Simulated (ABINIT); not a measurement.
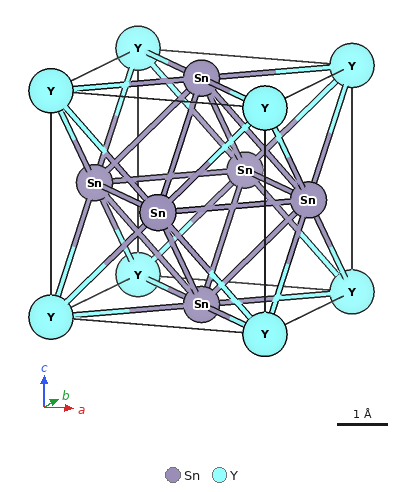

*The input geometry (ball-and-stick view of the cell of the calculation, seen slightly off an axis). An atom can appear more than once, as a periodic image.*

Near neighbours in the periodic cell (some may lie outside the picture): Sn has 8 Sn at 3.32 Å and 4 Y at 3.32 Å; Y has 12 Sn at 3.32 Å.

**Positron calculation, with input and output: YSn3 (part 1 of 2)**

YSn3 (4 atoms in the cell), computed with Kohn-Sham DFT of a periodic cell, LDA-Teter, JTH PAW LDA v2.0, no spin polarisation (ABINIT 10.8.3).

The structure derives from a Materials Project entry.

The program's output
```
.Version 10.8.3 of ABINIT
 DATASET    1 : space group Pm -3 m (#221); Bravais cP (primitive cubic)
================================================================================
 Values of the parameters that define the memory need for DATASET  1.
     intxc =       0    ionmov =       0      iscf =      17    lmnmax =      18
     lnmax =       6     mgfft =      32  mpssoang =       3    mqgrid =    3001
     natom =       4  nloc_mem =       2    nspden =       1   nspinor =       1
    nsppol =       1      nsym =      48    n1xccc =       1    ntypat =       2
    occopt =       7   xclevel =       1
       mpw =        2166          nfft =       32768          nkpt =          10
 PAW method is used; the additional fine FFT grid is defined by:
   mgfftf=        48    nfftf =    110592
================================================================================
================================================================================

 DATASET    2 : space group Pm -3 m (#221); Bravais cP (primitive cubic)
================================================================================
 Values of the parameters that define the memory need for DATASET  2.
     intxc =       0    ionmov =       0      iscf =      17    lmnmax =      18
     lnmax =       6     mgfft =      32  mpssoang =       3    mqgrid =    3001
     natom =       4  nloc_mem =       2    nspden =       1   nspinor =       1
    nsppol =       1      nsym =      48    n1xccc =       1    ntypat =       2
    occopt =       2   xclevel =       1
       mpw =        1052          nfft =       32768          nkpt =           1
 PAW method is used; the additional fine FFT grid is defined by:
   mgfftf=        48    nfftf =    110592
================================================================================
================================================================================

--------------------------------------------------------------------------------
------------- Echo of variables that govern the present computation ------------
--------------------------------------------------------------------------------
 -outvars: echo values of preprocessed input variables --------
            acell      1.0000000000E+00  1.0000000000E+00  1.0000000000E+00 Bohr
              amu      1.18710000E+02  8.89058500E+01
             ecut      1.60000000E+01 Hartree
           getden1          0
           getden2          1
           jdtset        1    2
           kptopt1          1
           kptopt2          0
         kptrlatt        4    0    0      0    4    0      0    0    4
          kptrlen1     3.55293437E+01
          kptrlen2     3.00000000E+01
            natom           4
            nband1         32
            nband2          1
           ndtset           2
            ngfft          32      32      32
          ngfftdg          48      48      48
             nkpt1         10
             nkpt2          1
            nline1          4
            nline2         10
           nnsclo1          0
           nnsclo2          2
            nstep          80
             nsym          48
           ntypat           2
           occopt1          7
           occopt2          2
        optforces1          2
        optforces2          0
        optstress1          1
        optstress2          0
        pawecutdg      3.20000000E+01 Hartree
         positron1          0
         positron2          1
           prtden1          1
           prtden2          0
        prtebands           0
           prteig           0
            prtwf           0
            rprim      8.8823359229E+00  0.0000000000E+00  0.0000000000E+00
                       0.0000000000E+00  8.8823359229E+00  0.0000000000E+00
                       0.0000000000E+00  0.0000000000E+00  8.8823359229E+00
           shiftk1     0.00000000E+00  0.00000000E+00  0.00000000E+00
           shiftk2     5.00000000E-01  5.00000000E-01  5.00000000E-01
          spgroup         221
           toldfe1     0.00000000E+00 Hartree
           toldfe2     1.00000000E-07 Hartree
           tolvrs1     1.00000000E-10
           tolvrs2     0.00000000E+00
           tsmear1     4.99791000E-03 Hartree
           tsmear2     1.00000000E-02 Hartree
            typat      1  1  1  2
           useylm           1
           xangst      0.0000000000E+00  2.3501648734E+00  2.3501648734E+00
                       2.3501648734E+00  0.0000000000E+00  2.3501648734E+00
                       2.3501648734E+00  2.3501648734E+00  0.0000000000E+00
                       0.0000000000E+00  0.0000000000E+00  0.0000000000E+00
            xcart      0.0000000000E+00  4.4411679614E+00  4.4411679614E+00
                       4.4411679614E+00  0.0000000000E+00  4.4411679614E+00
                       4.4411679614E+00  4.4411679614E+00  0.0000000000E+00
                       0.0000000000E+00  0.0000000000E+00  0.0000000000E+00
             xred      0.0000000000E+00  5.0000000000E-01  5.0000000000E-01
                       5.0000000000E-01  0.0000000000E+00  5.0000000000E-01
                       5.0000000000E-01  5.0000000000E-01  0.0000000000E+00
                       0.0000000000E+00  0.0000000000E+00  0.0000000000E+00
            znucl       50.00000   39.00000

================================================================================

 chkinp: Checking input parameters for consistency, jdtset=   1.

 chkinp: Checking input parameters for consistency, jdtset=   2.

================================================================================
== DATASET  1 ==================================================================

--- !DatasetInfo
iteration_state: {dtset: 1, }
dimensions: {natom: 4, nkpt: 10, mband: 32, nsppol: 1, nspinor: 1, nspden: 1, mpw: 2166, }
cutoff_energies: {ecut:  16.0, pawecutdg:  32.0, }
electrons: {nelect:   5.30000000E+01, charge:   0.00000000E+00, occopt:   7.00000000E+00, tsmear:   4.99791000E-03, }
meta: {optdriver: 0, ionmov: 0, optcell: 0, iscf: 17, paral_kgb: 0, }
...

 Exchange-correlation functional for the present dataset will be:
  LDA: new Teter (4/93) with spin-polarized option - ixc=1
  S. Goedecker, M. Teter, J. Huetter, PRB 54, 1703 (1996)

 Real(R)+Recip(G) space primitive vectors, cartesian coordinates (Bohr,Bohr^-1):
 R(1)=  8.8823359  0.0000000  0.0000000  G(1)=  0.1125830  0.0000000  0.0000000
 R(2)=  0.0000000  8.8823359  0.0000000  G(2)=  0.0000000  0.1125830  0.0000000
 R(3)=  0.0000000  0.0000000  8.8823359  G(3)=  0.0000000  0.0000000  0.1125830
 Unit cell volume ucvol=  7.0077981E+02 bohr^3
 Angles (23,13,12)=  9.00000000E+01  9.00000000E+01  9.00000000E+01 degrees

 Coarse grid specifications (used for wave-functions):

 getcut: wavevector=  0.0000  0.0000  0.0000  ngfft=  32  32  32
         ecut(hartree)=     16.000   => boxcut(ratio)=   2.00077

 Fine grid specifications (used for densities):

 getcut: wavevector=  0.0000  0.0000  0.0000  ngfft=  48  48  48
         ecut(hartree)=     32.000   => boxcut(ratio)=   2.12214

--- Pseudopotential description ------------------------------------------------
- pspini: atom type   1  psp file is ./Sn.LDA_PW-JTH.xml
 Pseudopotential format is: paw10
 basis_size (lnmax)=  6 (lmn_size= 18), orbitals=   0   0   1   1   2   2
 Spheres core radius: rc_sph= 2.51086398
 Shapefunction is BESSEL type: shapef(r,l)=aa(1,l)*jl(q(1,l)*r)+aa(2,l)*jl(q(2,l)*r)
 Radius for shape functions =  1.40702157
 Compensation charge density is not taken into account in XC energy/potential

- pspini: atom type   2  psp file is ./Y.LDA_PW-JTH.xml
 Pseudopotential format is: paw10
 basis_size (lnmax)=  6 (lmn_size= 18), orbitals=   0   0   1   1   2   2
 Spheres core radius: rc_sph= 2.22006614
 Shapefunction is BESSEL type: shapef(r,l)=aa(1,l)*jl(q(1,l)*r)+aa(2,l)*jl(q(2,l)*r)
 Radius for shape functions =  1.86063522
 Compensation charge density is not taken into account in XC energy/potential

   4.71608176E+03                                ecore*ucvol(ha*bohr**3)
--------------------------------------------------------------------------------

================================================================================

--- !BeginCycle
iteration_state: {dtset: 1, }
solver: {iscf: 17, nstep: 80, nline: 4, wfoptalg: 10, }
tolerances: {tolvrs: 1.00E-10, }
...

     iter   Etot(hartree)      deltaE(h)  residm     nres2
 ETOT  1  -248.34011376785    -2.483E+02 2.023E-01 2.175E+00
 ETOT  2  -248.53706845100    -1.970E-01 1.688E-02 5.261E-01
 ETOT  3  -248.53639831650     6.701E-04 4.232E-03 1.332E-01
 ETOT  4  -248.53610275372     2.956E-04 9.100E-03 1.250E-03
 ETOT  5  -248.53610386692    -1.113E-06 4.310E-03 9.161E-04
 ETOT  6  -248.53610172570     2.141E-06 2.449E-03 3.976E-05
 ETOT  7  -248.53610147481     2.509E-07 9.813E-04 3.046E-06
 ETOT  8  -248.53610146949     5.316E-09 7.798E-04 3.627E-07
 ETOT  9  -248.53610146893     5.573E-10 8.841E-04 4.700E-08
 ETOT 10  -248.53610146889     4.493E-11 7.948E-04 1.707E-09
 ETOT 11  -248.53610146889     1.734E-12 9.111E-04 2.312E-10
 ETOT 12  -248.53610146889    -3.126E-13 6.361E-04 2.609E-12

 At SCF step   12       nres2   =  2.61E-12 < tolvrs=  1.00E-10 =>converged.

 Cartesian components of stress tensor (hartree/bohr^3)
  sigma(1 1)=  1.45359466E-04  sigma(3 2)=  0.00000000E+00
  sigma(2 2)=  1.45359466E-04  sigma(3 1)=  0.00000000E+00
  sigma(3 3)=  1.45359466E-04  sigma(2 1)=  0.00000000E+00

--- !ResultsGS
iteration_state: {dtset: 1, }
comment   : Summary of ground state results
lattice_vectors:
- [  8.8823359,   0.0000000,   0.0000000, ]
- [  0.0000000,   8.8823359,   0.0000000, ]
- [  0.0000000,   0.0000000,   8.8823359, ]
lattice_lengths: [   8.88234,    8.88234,    8.88234, ]
lattice_angles: [ 90.000,  90.000,  90.000, ] # degrees, (23, 13, 12)
lattice_volume:   7.0077981E+02
convergence: {deltae: -3.126E-13, res2:  2.609E-12, residm:  6.361E-04, diffor: null, }
etotal    :  -2.48536101E+02
entropy   :   0.00000000E+00
fermie    :   2.88834925E-01
cartesian_stress_tensor: # hartree/bohr^3
- [  1.45359466E-04,   0.00000000E+00,   0.00000000E+00, ]
- [  0.00000000E+00,   1.45359466E-04,   0.00000000E+00, ]
- [  0.00000000E+00,   0.00000000E+00,   1.45359466E-04, ]
pressure_GPa:  -4.2766E+00
xred      :
- [  0.0000E+00,   5.0000E-01,   5.0000E-01, Sn]
- [  5.0000E-01,   0.0000E+00,   5.0000E-01, Sn]
- [  5.0000E-01,   5.0000E-01,   0.0000E+00, Sn]
- [  0.0000E+00,   0.0000E+00,   0.0000E+00,  Y]
cartesian_forces: # hartree/bohr
- [ -0.00000000E+00,  -0.00000000E+00,  -0.00000000E+00, ]
- [ -0.00000000E+00,  -0.00000000E+00,  -0.00000000E+00, ]
- [ -0.00000000E+00,  -0.00000000E+00,  -0.00000000E+00, ]
- [ -0.00000000E+00,  -0.00000000E+00,  -0.00000000E+00, ]
force_length_stats: {min:   0.00000000E+00, max:   0.00000000E+00, mean:   0.00000000E+00, }
...

 Integrated electronic density in atomic spheres:
 ------------------------------------------------
 Atom  Sphere_radius  Integrated_density
    1        2.51086         11.94910874
    2        2.51086         11.94910874
    3        2.51086         11.94910874
    4        2.22007          8.03023237

================================================================================

 ----iterations are completed or convergence reached----

 Mean square residual over all n,k,spin=   43.137E-07; max=  63.612E-05
 reduced coordinates (array xred) for    4 atoms
       0.000000000000      0.500000000000      0.500000000000
       0.500000000000      0.000000000000      0.500000000000
       0.500000000000      0.500000000000      0.000000000000
       0.000000000000      0.000000000000      0.000000000000
 rms dE/dt=  0.0000E+00; max dE/dt=  0.0000E+00; dE/dt below (all hartree)
    1       0.000000000000      0.000000000000      0.000000000000
    2       0.000000000000      0.000000000000      0.000000000000
    3       0.000000000000      0.000000000000      0.000000000000
    4       0.000000000000      0.000000000000      0.000000000000

 cartesian coordinates (angstrom) at end:
    1      0.00000000000000     2.35016487339749     2.35016487339749
    2      2.35016487339749     0.00000000000000     2.35016487339749
    3      2.35016487339749     2.35016487339749     0.00000000000000
    4      0.00000000000000     0.00000000000000     0.00000000000000

 cartesian forces (hartree/bohr) at end:
    1     -0.00000000000000    -0.00000000000000    -0.00000000000000
    2     -0.00000000000000    -0.00000000000000    -0.00000000000000
    3     -0.00000000000000    -0.00000000000000    -0.00000000000000
    4     -0.00000000000000    -0.00000000000000    -0.00000000000000
 frms,max,avg= 0.0000000E+00 0.0000000E+00   0.000E+00  0.000E+00  0.000E+00 h/b
```

A run of the ABINIT calculation behind this (4 atoms in its input) took 39 s (wall time) on one thread of Arm Neoverse N1. The command was `abinit run.abi > log 2>&1`. The host was shared with other jobs.
